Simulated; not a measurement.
Molecular dynamics, with input and output: Be2H2Cl2

System: Be2H2Cl2.
Method: RKS r2SCAN/def2-SVP.

The geometry comes from this level: PBE0-D4/def2-TZVP. Figures and captions count atoms from 1; the log counts them from 0 in places.

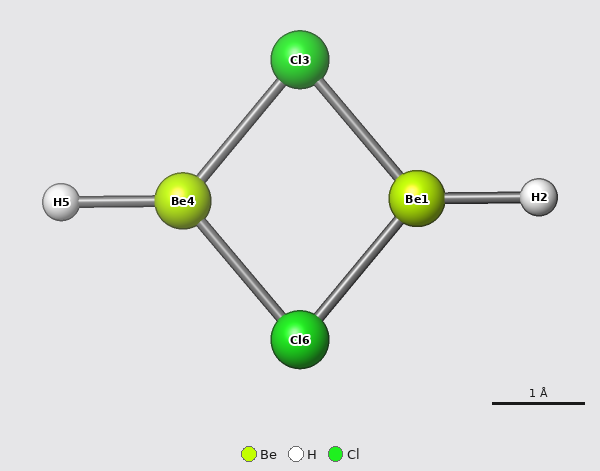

The input geometry (ball-and-stick view, seen on its broad side; atoms are numbered from 1 in the order of the input). Sticks mark near contacts.

The input
```yaml
crystal:
  periodic: [false, false, false]
  atoms:
    - {symbol: Be, position_ang: [0.612102, -0.369872, -1.068315]}
    - {symbol: H, position_ang: [1.248026, -0.754325, -2.178506]}
    - {symbol: Cl, position_ang: [-0.232551, 1.388394, -0.613955]}
    - {symbol: Be, position_ang: [-0.612075, 0.369878, 1.068330]}
    - {symbol: H, position_ang: [-1.248256, 0.754246, 2.178399]}
    - {symbol: Cl, position_ang: [0.232755, -1.388320, 0.614047]}
basis:
  gaussian: {orbitals: def2-SVP}
hamiltonian: {xc: {name: r2SCAN}}
md: {timestep: 1 fs, n_steps: 15, ensemble: nvt_langevin, temperature: 1500, initial_velocities: maxwell_boltzmann, friction: 0.01, seed: 113}
scf: {omitted_lower_state_checks: [starts]}
```

Command:
```bash
dft run in.yaml --threads 4 --pin off --events-out ev --progress --plain --max-ram 3916MiB
```

Output
```
Functional definition: r2SCAN
  name "r2SCAN"
  cite "Furness, Kaplan, Ning, Perdew & Sun, J. Phys. Chem. Lett. 11, 8208 (2020) doi:10.1021/acs.jpclett.0c02405"
  cite "Furness, Kaplan, Ning, Perdew & Sun, J. Phys. Chem. Lett. 11, 9248 (2020) doi:10.1021/acs.jpclett.0c03077"
  parent r2scan
  parameter k0 = 0.174
  parameter k1 = 0.065
  parameter a1 = 4.9479
  exchange = r2scan_x(k0 = k0, k1 = k1, a1 = a1)
  correlation = r2scan_c
these checks for a lower state are left out or cut short: starts
774 factors; their error is unknown
mean field evaluation 1: about -25872.6737 eV, gradient 1.4e1 eV
mean field evaluation 2: about -25873.3166 eV, gradient 5.5e0 eV
mean field evaluation 4: about -25873.4582 eV, gradient 3.4e-1 eV
mean field evaluation 8: about -25873.4090 eV, gradient 9.1e-3 eV
mean field -25873.40903005 eV, -950.8302442277 hartree, gradient 3.4e-5 eV, S^2 0.000000; 0 other end points of the search recorded, 0 dependent functions left out
the calculation of the forces begins
reference -25873.40904621 eV, -950.8302448215 hartree; 22, 22 occupied and 42, 42 virtual orbitals, 774 factors
md step     0: t =     0.00 fs  T =  1250.0 K  F+E_penalty+E_count = -25873.40903005 eV  E_kin = 0.969450 eV  (21 SCF iters)
these checks for a lower state are left out or cut short: starts, cluster_reference, orbital_swaps, neighbouring_geometries, increment
774 factors; their error is unknown
mean field evaluation 16: about -25873.3758 eV, gradient 2.4e-5 eV
mean field -25873.37576746 eV, -950.8290218503 hartree, gradient 8.6e-6 eV, S^2 0.000000; 0 other end points of the search recorded, 0 dependent functions left out
[... from here on the field's lines of each further geometry are left out, up to the last ...]
md step     1: t =     1.00 fs  T =  1140.3 K  F+E_penalty+E_count = -25873.37576746 eV  E_kin = 0.884365 eV  (25 SCF iters)
md step     2: t =     2.00 fs  T =  1212.3 K  F+E_penalty+E_count = -25873.27388971 eV  E_kin = 0.940196 eV  (27 SCF iters)
md step     3: t =     3.00 fs  T =  1141.6 K  F+E_penalty+E_count = -25873.14800727 eV  E_kin = 0.885355 eV  (27 SCF iters)
md step     4: t =     4.00 fs  T =   983.1 K  F+E_penalty+E_count = -25873.08398649 eV  E_kin = 0.762427 eV  (26 SCF iters)
md step     5: t =     5.00 fs  T =  1005.7 K  F+E_penalty+E_count = -25873.09987536 eV  E_kin = 0.780009 eV  (27 SCF iters)
md step     6: t =     6.00 fs  T =  1103.7 K  F+E_penalty+E_count = -25873.16484838 eV  E_kin = 0.855948 eV  (29 SCF iters)
md step     7: t =     7.00 fs  T =  1200.1 K  F+E_penalty+E_count = -25873.23530663 eV  E_kin = 0.930720 eV  (28 SCF iters)
md step     8: t =     8.00 fs  T =  1201.0 K  F+E_penalty+E_count = -25873.25563969 eV  E_kin = 0.931429 eV  (27 SCF iters)
md step     9: t =     9.00 fs  T =  1152.8 K  F+E_penalty+E_count = -25873.20526856 eV  E_kin = 0.894057 eV  (28 SCF iters)
md step    10: t =    10.00 fs  T =   940.1 K  F+E_penalty+E_count = -25873.10055279 eV  E_kin = 0.729096 eV  (28 SCF iters)
md step    11: t =    11.00 fs  T =   774.7 K  F+E_penalty+E_count = -25872.98825278 eV  E_kin = 0.600821 eV  (29 SCF iters)
md step    12: t =    12.00 fs  T =   638.5 K  F+E_penalty+E_count = -25872.91439383 eV  E_kin = 0.495193 eV  (28 SCF iters)
md step    13: t =    13.00 fs  T =   640.0 K  F+E_penalty+E_count = -25872.89736695 eV  E_kin = 0.496367 eV  (29 SCF iters)
md step    14: t =    14.00 fs  T =   800.4 K  F+E_penalty+E_count = -25872.93449577 eV  E_kin = 0.620724 eV  (29 SCF iters)
the calculation of the forces begins
reference -25872.99139778 eV, -950.8148965249 hartree; 22, 22 occupied and 42, 42 virtual orbitals, 774 factors
these checks for a lower state are left out or cut short: starts
774 factors; their error is unknown
mean field -25872.99138145 eV, -950.8148959249 hartree, gradient 6.5e-6 eV, S^2 0.000000; 0 other end points of the search recorded, 0 dependent functions left out
the calculation of the forces begins
reference -25872.99139778 eV, -950.8148965249 hartree; 22, 22 occupied and 42, 42 virtual orbitals, 774 factors
md step    15: t =    15.00 fs  T =   865.2 K  F+E_penalty+E_count = -25872.99138145 eV  E_kin = 0.670996 eV  (12 SCF iters)
```

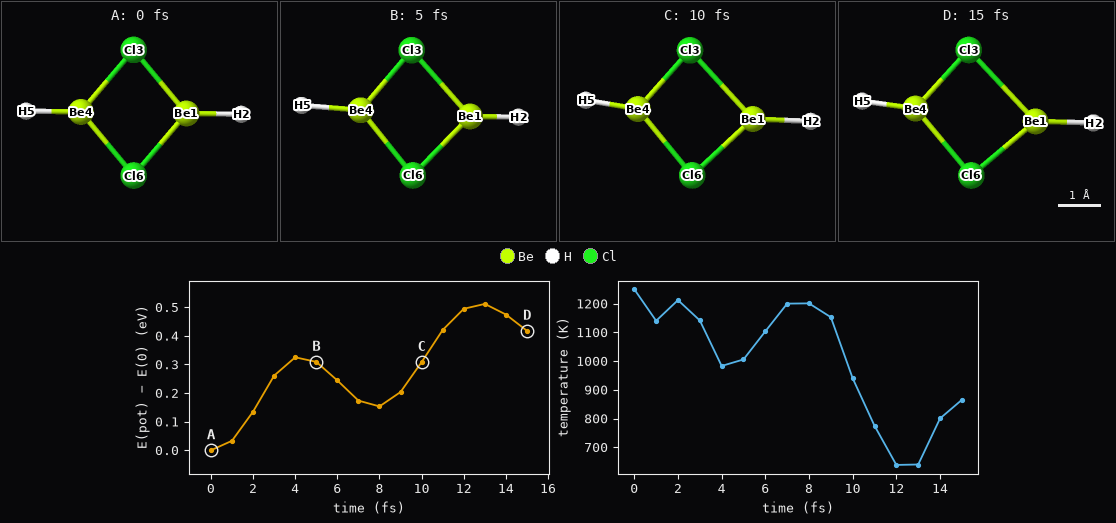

Frames of the molecular dynamics (ball-and-stick, seen on its broad side) above the curves, on which the letters mark them. The trajectory kept here has 16 frames over 15 fs. The temperature starts at 1250 K, ranges from 638 to 1250 K and averages 877 K over the second half. The potential energy ends 0.418 eV above its first value. After an unweighted best fit of the last frame on the first, the root-mean-square displacement is 0.23 Å.

```
Total energy: -25872.99139778 eV, -950.8148965249 hartree
Atom 0 at     0.842419    -0.635802    -1.185609 Å, force    -0.375361     0.238058    -0.437571 eV/Å
Atom 1 at     1.391422    -1.152775    -2.420230 Å, force    -0.460759     0.581208     1.225568 eV/Å
Atom 2 at    -0.280785     1.384060    -0.657966 Å, force     0.803714    -0.294744    -1.028235 eV/Å
Atom 3 at    -0.669001     0.530216     1.051627 Å, force    -0.077367    -0.355201    -0.337036 eV/Å
Atom 4 at    -1.566630     1.007894     1.882830 Å, force    -0.086597    -0.115894     0.590743 eV/Å
Atom 5 at     0.291270    -1.315138     0.684950 Å, force     0.196370    -0.053428    -0.013470 eV/Å
Dipole moment:     0.240032    -0.123997    -0.000503 e Å
Checks for a lower state left out: starts
```

Trajectory as extended XYZ (Å, eV, eV/Å), 16 frames, from step=0 to step=15
```
6
Properties=species:S:1:pos:R:3:forces:R:3 step=0 time_fs=0.0 energy=-25873.40903 temperature=1250.0
Be    0.6121   -0.3699   -1.0683    0.3563  -0.2154  -0.6219
H     1.2480   -0.7543   -2.1785   -0.0100   0.0061   0.0176
Cl   -0.2326    1.3884   -0.6140   -0.0987   0.5891  -0.2605
Be   -0.6121    0.3699    1.0683   -0.3563   0.2155   0.6218
H    -1.2483    0.7542    2.1784    0.0100  -0.0061  -0.0175
Cl    0.2328   -1.3883    0.6140    0.0988  -0.5891   0.2605
6
Properties=species:S:1:pos:R:3:forces:R:3 step=1 time_fs=1.0 energy=-25873.37577 temperature=1140.3
Be    0.6285   -0.3904   -1.0798   -0.2457   0.2203   0.3078
H     1.2177   -0.7639   -2.1522    0.4567  -0.2740  -0.7952
Cl   -0.2369    1.3861   -0.6153    0.0385   0.4792  -0.4091
Be   -0.6083    0.3803    1.0598   -0.7194   0.3504   1.1122
H    -1.3055    0.7839    2.1780    0.3361  -0.2011  -0.4648
Cl    0.2360   -1.3836    0.6194    0.1338  -0.5749   0.2491
6
Properties=species:S:1:pos:R:3:forces:R:3 step=2 time_fs=2.0 energy=-25873.27389 temperature=1212.3
Be    0.6459   -0.4124   -1.0915   -0.8499   0.6710   1.3214
H     1.1979   -0.7771   -2.1292    0.9324  -0.5828  -1.6864
Cl   -0.2408    1.3839   -0.6165    0.1699   0.3916  -0.5725
Be   -0.6044    0.3919    1.0511   -0.9954   0.4177   1.4360
H    -1.3543    0.8127    2.1699    0.5794  -0.3404  -0.7319
Cl    0.2396   -1.3786    0.6246    0.1636  -0.5571   0.2334
6
Properties=species:S:1:pos:R:3:forces:R:3 step=3 time_fs=3.0 energy=-25873.14801 temperature=1141.6
Be    0.6639   -0.4346   -1.1019   -1.3592   1.0724   2.2216
H     1.1849   -0.7947   -2.1158    1.3211  -0.8593  -2.4692
Cl   -0.2447    1.3819   -0.6174    0.2943   0.3234  -0.7381
Be   -0.6008    0.4042    1.0433   -1.1987   0.4418   1.6312
H    -1.3968    0.8426    2.1526    0.7531  -0.4431  -0.8646
Cl    0.2440   -1.3732    0.6304    0.1894  -0.5352   0.2191
6
Properties=species:S:1:pos:R:3:forces:R:3 step=4 time_fs=4.0 energy=-25873.08399 temperature=983.1
Be    0.6820   -0.4544   -1.1090   -1.5684   1.2769   2.5845
H     1.1828   -0.8194   -2.1188    1.4262  -0.9612  -2.7371
Cl   -0.2481    1.3809   -0.6186    0.4042   0.2693  -0.8839
Be   -0.5990    0.4170    1.0377   -1.3082   0.4262   1.6882
H    -1.4300    0.8739    2.1253    0.8438  -0.5106  -0.8701
Cl    0.2488   -1.3680    0.6362    0.2023  -0.5006   0.2184
6
Properties=species:S:1:pos:R:3:forces:R:3 step=5 time_fs=5.0 energy=-25873.09987 temperature=1005.7
Be    0.7003   -0.4720   -1.1138   -1.5059   1.2800   2.3980
H     1.1936   -0.8491   -2.1356    1.2759  -0.8747  -2.4753
Cl   -0.2511    1.3806   -0.6205    0.4994   0.2151  -1.0015
Be   -0.5994    0.4289    1.0338   -1.3257   0.3904   1.6199
H    -1.4531    0.9057    2.0885    0.8524  -0.5477  -0.7704
Cl    0.2539   -1.3631    0.6413    0.2039  -0.4631   0.2293
6
Properties=species:S:1:pos:R:3:forces:R:3 step=6 time_fs=6.0 energy=-25873.16485 temperature=1103.7
Be    0.7177   -0.4890   -1.1186   -1.2530   1.1152   1.8069
H     1.2143   -0.8858   -2.1663    0.9429  -0.6339  -1.8070
Cl   -0.2543    1.3799   -0.6227    0.5840   0.1686  -1.1086
Be   -0.6015    0.4418    1.0318   -1.2669   0.3160   1.4721
H    -1.4683    0.9359    2.0480    0.7953  -0.5511  -0.6021
Cl    0.2586   -1.3581    0.6463    0.1977  -0.4148   0.2387
6
Properties=species:S:1:pos:R:3:forces:R:3 step=7 time_fs=7.0 energy=-25873.23531 temperature=1200.1
Be    0.7343   -0.5054   -1.1243   -0.8772   0.8212   0.9417
H     1.2419   -0.9295   -2.2147    0.4876  -0.2731  -0.8558
Cl   -0.2581    1.3787   -0.6246    0.6572   0.1236  -1.1926
Be   -0.6063    0.4549    1.0329   -1.1338   0.2051   1.2395
H    -1.4793    0.9612    2.0071    0.6760  -0.5142  -0.3761
Cl    0.2624   -1.3532    0.6509    0.1901  -0.3626   0.2434
6
Properties=species:S:1:pos:R:3:forces:R:3 step=8 time_fs=8.0 energy=-25873.25564 temperature=1201.0
Be    0.7512   -0.5213   -1.1296   -0.5326   0.5256   0.1087
H     1.2722   -0.9757   -2.2731    0.0647   0.0876   0.0612
Cl   -0.2614    1.3780   -0.6267    0.7180   0.0644  -1.2345
Be   -0.6139    0.4674    1.0369   -0.8808   0.0508   0.8664
H    -1.4838    0.9805    1.9637    0.4494  -0.4136  -0.0511
Cl    0.2654   -1.3481    0.6548    0.1813  -0.3147   0.2494
6
Properties=species:S:1:pos:R:3:forces:R:3 step=9 time_fs=9.0 energy=-25873.20527 temperature=1152.8
Be    0.7675   -0.5366   -1.1350   -0.3038   0.3009  -0.4836
H     1.3020   -1.0232   -2.3277   -0.2384   0.3702   0.7400
Cl   -0.2642    1.3781   -0.6293    0.7699  -0.0032  -1.2515
Be   -0.6226    0.4800    1.0420   -0.4668  -0.1913   0.3368
H    -1.4802    0.9932    1.9170    0.0692  -0.2169   0.4099
Cl    0.2684   -1.3432    0.6588    0.1699  -0.2596   0.2484
6
Properties=species:S:1:pos:R:3:forces:R:3 step=10 time_fs=10.0 energy=-25873.10055 temperature=940.1
Be    0.7827   -0.5518   -1.1414   -0.1695   0.1401  -0.8416
H     1.3315   -1.0706   -2.3731   -0.4412   0.5785   1.1918
Cl   -0.2670    1.3787   -0.6322    0.8074  -0.0757  -1.2471
Be   -0.6321    0.4915    1.0472    0.0222  -0.4754  -0.2291
H    -1.4733    1.0008    1.8796   -0.3747   0.0281   0.8939
Cl    0.2721   -1.3392    0.6629    0.1559  -0.1956   0.2320
6
Properties=species:S:1:pos:R:3:forces:R:3 step=11 time_fs=11.0 energy=-25872.98825 temperature=774.7
Be    0.7964   -0.5682   -1.1481   -0.0951   0.0444  -1.0328
H     1.3598   -1.1108   -2.4085   -0.5734   0.7149   1.4727
Cl   -0.2695    1.3792   -0.6359    0.8254  -0.1454  -1.2197
Be   -0.6417    0.5007    1.0512    0.3960  -0.6792  -0.6515
H    -1.4709    1.0060    1.8595   -0.6992   0.2127   1.2265
Cl    0.2759   -1.3355    0.6672    0.1463  -0.1474   0.2049
6
Properties=species:S:1:pos:R:3:forces:R:3 step=12 time_fs=12.0 energy=-25872.91439 temperature=638.5
Be    0.8085   -0.5851   -1.1558   -0.0795   0.0205  -1.0687
H     1.3819   -1.1366   -2.4300   -0.6367   0.7699   1.5939
Cl   -0.2720    1.3797   -0.6407    0.8261  -0.2038  -1.1726
Be   -0.6513    0.5088    1.0537    0.6278  -0.7889  -0.9239
H    -1.4759    1.0068    1.8515   -0.8817   0.3169   1.4031
Cl    0.2794   -1.3312    0.6713    0.1439  -0.1146   0.1682
6
Properties=species:S:1:pos:R:3:forces:R:3 step=13 time_fs=13.0 energy=-25872.89737 temperature=640.0
Be    0.8199   -0.6019   -1.1646   -0.1243   0.0528  -0.9689
H     1.3938   -1.1496   -2.4363   -0.6332   0.7572   1.5777
Cl   -0.2744    1.3807   -0.6459    0.8201  -0.2442  -1.1241
Be   -0.6598    0.5168    1.0546    0.6849  -0.7966  -1.0132
H    -1.4909    1.0047    1.8507   -0.8974   0.3202   1.4060
Cl    0.2832   -1.3262    0.6751    0.1499  -0.0894   0.1225
6
Properties=species:S:1:pos:R:3:forces:R:3 step=14 time_fs=14.0 energy=-25872.93450 temperature=800.4
Be    0.8313   -0.6189   -1.1745   -0.2174   0.1252  -0.7701
H     1.3979   -1.1533   -2.4338   -0.5806   0.6947   1.4681
Cl   -0.2775    1.3823   -0.6517    0.8135  -0.2762  -1.0738
Be   -0.6654    0.5239    1.0541    0.4087  -0.6197  -0.7766
H    -1.5229    1.0057    1.8610   -0.5935   0.1457   1.0928
Cl    0.2871   -1.3208    0.6800    0.1693  -0.0698   0.0596
6
Properties=species:S:1:pos:R:3:forces:R:3 step=15 time_fs=15.0 energy=-25872.99138 temperature=865.2
Be    0.8424   -0.6358   -1.1856   -0.3754   0.2381  -0.4376
H     1.3914   -1.1528   -2.4202   -0.4608   0.5812   1.2256
Cl   -0.2808    1.3841   -0.6580    0.8037  -0.2947  -1.0282
Be   -0.6690    0.5302    1.0516   -0.0774  -0.3552  -0.3370
H    -1.5666    1.0079    1.8828   -0.0866  -0.1159   0.5907
Cl    0.2913   -1.3151    0.6849    0.1964  -0.0534  -0.0135
```

Key numbers

| quantity | value |
| --- | --- |
| outcome | finished |
| mean temperature over the second half | 877 K |
| trajectory | 15 steps, 15 fs |
| ensemble | nvt_langevin |
| temperature in the input | 1500 K |
| time step | 1 fs |
| potential energy (last step) | −25872.9914 eV |
| SCF solution under orbital rotations (last step) | stable |
| largest force (length of the vector) (last step) | 1.433 eV/Å |
| dipole moment (last step) | 1.30 D |
| hardware | 4 threads of Arm Neoverse V1, 23 GiB of memory available, shared host |
| wall time | 16 s (CPU time 59 s) |
| peak memory | 0.12 GiB |

Remarks

So short a trajectory is not equilibrated. The logged temperature at the start can lie below the typed one, since it is counted over all degrees of freedom. The temperature stays far from the 1500 K of the thermostat over the second half: the run isn't equilibrated.
